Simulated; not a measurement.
# Phonon branches of SiC

Moissanite 3C (SiC, space group F4̄3m, No. 216); a = 4.380 Å. Frequencies computed with PBE from force constants that density-functional perturbation theory gave on 4 × 4 × 4 wavevectors (a plane-wave cutoff of 420 eV and 12 × 12 × 12 k-points), at the computed lattice constants. Acoustic and optical branches have colours of their own. The density of states beside it is slightly smoothed.

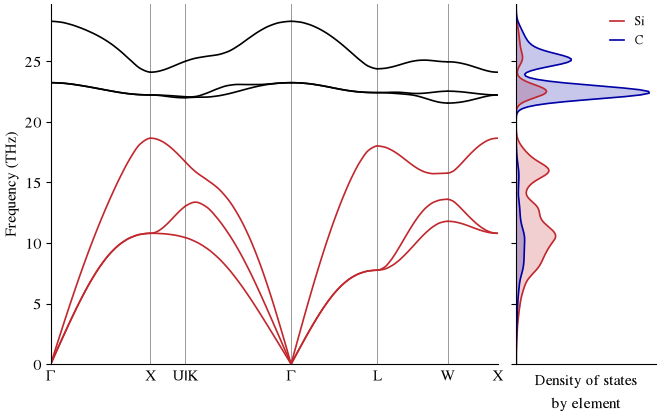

With two atoms in the primitive cell there are six branches, three of them acoustic. On the lines shown the spectrum ends at 28.29 THz, at Γ. Between 18.65 and 21.55 THz there are no modes; this gap parts the acoustic from the optical branches. Under the gap Si carries about 85 % of the kinetic energy, over it C carries about 85 %. Half of the modes lie below 18.65 THz, and the density of states is highest near 22.51 THz. The zero-point energy comes to 108 meV per atom. The LO–TO splitting is included. It puts the highest mode at Γ, approached from X, at 28.29 THz; without it all modes there would lie at 23.23 THz or below.

Run time: 92 s on 2 threads of Arm Neoverse V2, shared host (DFPT phonons, PBE, SiC, 2 atoms, k-mesh 12×12×12, cutoff 420 eV, q-mesh 4×4×4).
